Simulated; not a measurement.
**MgSe: single-point calculation**

- system: MgSe (4 atoms in the cell)
- method: DFT, PBE, plane waves, PAW, no spin polarisation

The structure derives from a Materials Project entry.

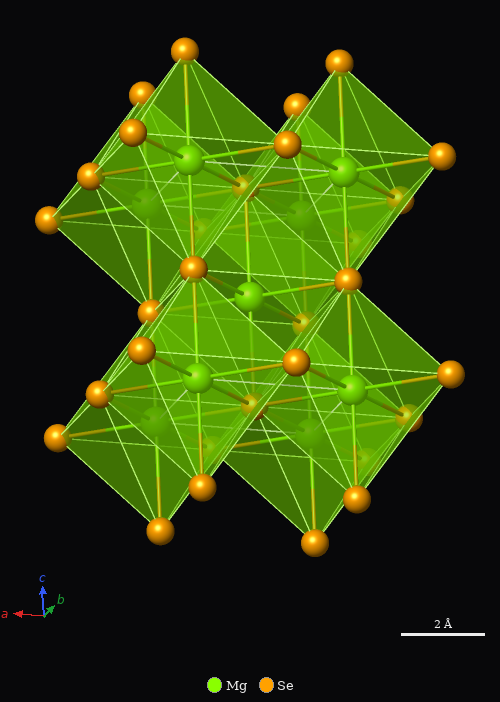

Figure 1. The structure as given in the input (polyhedral view of the cell of the calculation, seen at an oblique angle; polyhedra are completed across the faces of the cell).

**Input**
```yaml
crystal:
  lattice:
    - [2.7543379145, 2.7543379145, 0.0]
    - [-2.7543379145, 2.7543379145, 0.0]
    - [0.1558088814, 0.1558088814, 5.508675829]
  atoms:
    - { symbol: Mg, position: [0.0, 0.0, 0.0] }
    - { symbol: Mg, position: [0.5, 0.5, 0.5] }
    - { symbol: Se, position: [0.5, 0.5, 0.0] }
    - { symbol: Se, position: [0.0, 0.0, 0.5] }
basis:
  ecutwfc: 420
  ecutrho_ratio: 8
kpoints:
  mp_grid: { grid: [8, 8, 6] }
hamiltonian:
  xc: pbe
scf:
  occupations: { method: fermi_dirac, width: 0.15 }
output:
  forces: true
  eigenvalues: true
  stress: true
```

Machine: 1 thread of an Arm (aarch64) CPU, shared host.

Launched with:
```bash
dft run input.yaml --threads 1 --pin off --max-ram 1331MiB --backend cpu --events-out ev --progress --plain --runs-dir out
```

**Log**
```
band count auto-derived: 33 (N_el = 52.0; filled up to band 26; 32 by the electrons, moments and atoms)
Engine: dft, aarch64-unknown-linux-gnu
Pseudopotentials: kind: paw
Pseudopotential: Mg, paw, valence charge 10, recommended cutoff 420 eV (normal), Mg.paw
Pseudopotential: Se, paw, valence charge 16, recommended cutoff 420 eV (normal), Se.paw
Functional definition: PBE
  parameter kappa = 0.804
  parameter beta = 0.06672455060314922
  exchange = pbe_x(kappa = kappa, mu = beta*pi^2/3)
  correlation = pbe_c(beta = beta)
Crystal: 4 atoms, lattice volume = 83.582 Å³
Basis set: ecut = 420 eV, 1647 PW (Γ), exchange–correlation on 80×80×108 points (8 copies of the dense FFT grid, shifted against one another)
Bands: 33, of which v1, the nominal top of the filled ones, is band 26 counted from 1 (25 counted from 0)
Symmetry: 8 space group operations
Space group: C2/m (ITA 12), of the structure as read, at distance tolerance 4.4e-5 Å
k-points: 130 of 384
Non-local potential: Mg, projectors of the file, l = 0: 3, l = 1: 2, l = 2: 1
Non-local potential: Se, projectors of the file, l = 0: 2, l = 1: 2, l = 2: 3, l = 3: 1
PAW form: soft (Blöchl's): semilocal exchange-correlation on the pseudo side does not see the compensation charge
PAW one-centre angular grid: Mg, 110 points (default); XC on 64 Gauss nodes
PAW one-centre angular grid: Se, 590 points (default); XC on 64 Gauss nodes
Initial density: superposition of atomic densities (neutral atoms: chi_scale 0, normalization atom), corrected by the library's trained network
Initial wavefunctions: pseudopotential atomic-orbital guess
Functional: x = pbe(κ = 0.804, μ = 0.2195149727645171), c = pbe(β = 0.06672455060314922)
SCF iter   1: F=—  HF=-14790.711209 eV  |F-HF|=—  |Δ(HF+E_count)|=         —  Δρ=9.49e-4  dr2=1.06e-3  ethr=1.77e-3  ⟨swp⟩=6.3  Hψ=17454  notcnv=0
preconditioner: auto → Resta (q_TF=auto, 2.521 Å⁻¹)  ε∞=3.3  [insulator: Δε(μ)=1.544 eV  Ē_g=10.705 eV  σ=0.150 eV  W_gap=0.99  n_scr=20 (ndim 8)  ℏωp=16.2 eV  f_vac=0.000  D(μ)=0.00/eV (n_scr^D=0)  ε∞_Penn≈3.3]
SCF iter   2: F=—  HF=-14790.709832 eV  |F-HF|=—  |Δ(HF+E_count)|=   1.38e-3  Δρ=5.96e-4  dr2=5.00e-4  ethr=2.03e-6  ⟨swp⟩=2.1  Hψ=7652  notcnv=0
SCF iter   3: F=—  HF=-14790.709842 eV  |F-HF|=—  |Δ(HF+E_count)|=   1.06e-5  Δρ=3.42e-4  dr2=8.29e-5  ethr=9.61e-7  ⟨swp⟩=2.0  Hψ=7314  notcnv=0
SCF iter   4: F=—  HF=-14790.709751 eV  |F-HF|=—  |Δ(HF+E_count)|=   9.13e-5  Δρ=1.31e-4  dr2=9.23e-6  ethr=1.60e-7  ⟨swp⟩=2.0  Hψ=7321  notcnv=0
SCF iter   5: F=—  HF=-14790.709748 eV  |F-HF|=—  |Δ(HF+E_count)|=   2.95e-6  Δρ=3.50e-5  dr2=6.11e-7  ethr=1.77e-8  ⟨swp⟩=2.0  Hψ=7315  notcnv=0
SCF iter   6: F=-14790.709749 eV  HF=-14790.709749 eV  |F-HF|=5.18e-8  |Δ(HF+E_count)|=   5.13e-7  Δρ=7.24e-6  dr2=5.23e-8  ethr=1.92e-10  ⟨swp⟩=7.6  Hψ=20258  notcnv=0
SCF 1 converged in 6 iterations: F = -14790.709749 eV  dr2 = 5.23e-8
  greatest PAW one-centre occupation: 1.000 electrons in one spin orbital (limit 2), on the Mg atom at site 1 (counted from 0), in its partial waves of l = 0
```

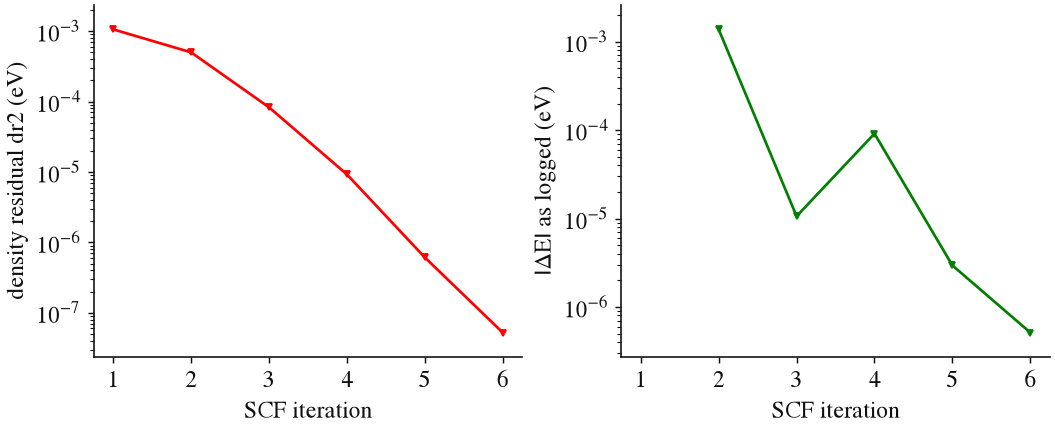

Figure 2. Convergence of the self-consistent field: density residual dr2 and size of the energy change against the SCF iteration. The residual falls at every step.

```
SCF converged after 6 iterations
Free energy (F): -14790.709749 eV
Harris-Foulkes:  -14790.709749 eV  (|F-HF|=5.18e-8)
Internal energy: -14790.709229 eV  (E = F + TS)
E sigma→0 (E₀):  -14790.709489 eV
Entropy (-TS):   -0.000520 eV (-0.130 meV/atom)
Fermi energy:    8.436881 eV
--- Per-component energies (eV) ---
  E_band       = -1420.776384
  E_kinetic    = 392.621259
  E_local      = -7733.665951  (includes V_loc(G=0)·N_el)
  E_nonlocal   = -1002.838175
  E_hartree    = 3407.883779
  E_xc         = -268.946183
  E_vxc        = -274.623525  (∫ρ·V_xc dr)
  E_paw        = -4407.268353  (= ΣΔE_a)
  E_vpaw       = 381.945949  (= ΣTr[D̂ρ^β])
  E_aug_tail   = -0.000003  (compensation charges beyond the density's cutoff)
  E_ewald      = -5178.495603
  E_smearing   = -0.000520  (= −TS)
  E_closure    = -0.000000  (closes the sum)
  Σ components = -14790.709749   (vs F -14790.709749, Δ=0.00e0)
--- Forces (eV/Å), atoms counted from 1 ---
  atom   1  Mg    -0.00000000     0.00000000    -0.00000000
  atom   2  Mg    -0.00000000     0.00000000    -0.00000000
  atom   3  Se    -0.00000000     0.00000000    -0.00000000
  atom   4  Se     0.00000000     0.00000000    -0.00000000
  max |Σ_I F_I| component: 4.73e-29 eV/Å
--- Stress (GPa, compression-positive) ---
       -0.039296      -0.074806      -1.193750
       -0.074806      -0.039296      -1.193750
       -1.193750      -1.193750       0.055138
  P = ⅓ Tr σ = -0.0078 GPa (-0.078 kbar)
--- Band table (eV; the first three rows and the last of 130) ---
  k-point 0: bands = ["-68.0352", "-68.0351", "-38.8076", "-38.8073", "-38.8065", "-38.8064", "-38.8020", "-38.8020", "-38.7948", "-38.7942", "-38.7923", "-38.7921", "-34.7938", "-34.7914", "-34.7887", "-34.7876", "-34.7854", "-34.7840", "-5.4098", "-4.0627", "3.2789", "5.6582", "5.6668", "7.1800", "7.3671", "7.5501", "9.1401", "9.7419", "11.4222", "14.4967", "14.7961", "15.1391", "17.3073"]
  k-point 1: bands = ["-68.0352", "-68.0351", "-38.8076", "-38.8074", "-38.8065", "-38.8065", "-38.8020", "-38.8020", "-38.7947", "-38.7942", "-38.7923", "-38.7921", "-34.7937", "-34.7916", "-34.7887", "-34.7877", "-34.7853", "-34.7841", "-5.3342", "-4.1726", "3.4521", "5.7444", "5.7516", "6.6780", "7.2078", "7.2475", "9.4232", "10.4896", "11.5502", "14.2197", "15.0971", "15.1969", "15.7730"]
  k-point 2: bands = ["-68.0352", "-68.0351", "-38.8075", "-38.8074", "-38.8065", "-38.8065", "-38.8021", "-38.8021", "-38.7946", "-38.7943", "-38.7922", "-38.7921", "-34.7932", "-34.7920", "-34.7885", "-34.7879", "-34.7850", "-34.7843", "-5.1192", "-4.4542", "3.9448", "5.6561", "5.9941", "5.9982", "6.8215", "6.8285", "10.2238", "11.6254", "11.9309", "13.3701", "14.2234", "15.8668", "15.9137"]
  k-point 129: bands = ["-68.0351", "-68.0351", "-38.8076", "-38.8076", "-38.8063", "-38.8063", "-38.8017", "-38.8017", "-38.7946", "-38.7946", "-38.7919", "-38.7919", "-34.7930", "-34.7930", "-34.7895", "-34.7895", "-34.7852", "-34.7852", "-4.0310", "-4.0310", "4.1800", "4.1800", "4.1954", "4.1954", "4.9265", "4.9265", "11.7691", "11.7691", "14.1076", "14.1076", "14.9250", "14.9250", "15.0366"]
```

**Key numbers**

```tsv
quantity	value
outcome	converged
space group (tolerance 0.01 Å)	C2/m (12)
electrons treated	52
free energy	−14790.7097 eV
Fermi energy	8.437 eV
gap on the k-point mesh	1.57 eV
pressure	−0.01 GPa
largest force (length of the vector)	under 0.001 eV/Å
wall time	87 s (CPU time 34 s; the host was busy)
peak memory	0.55 GiB
```

Settings chosen away from the usual ones: scf.occupations.method set to fermi_dirac (from gaussian); scf.occupations.width set to 0.15 (from 0.02); basis.ecutrho_ratio set to 8.
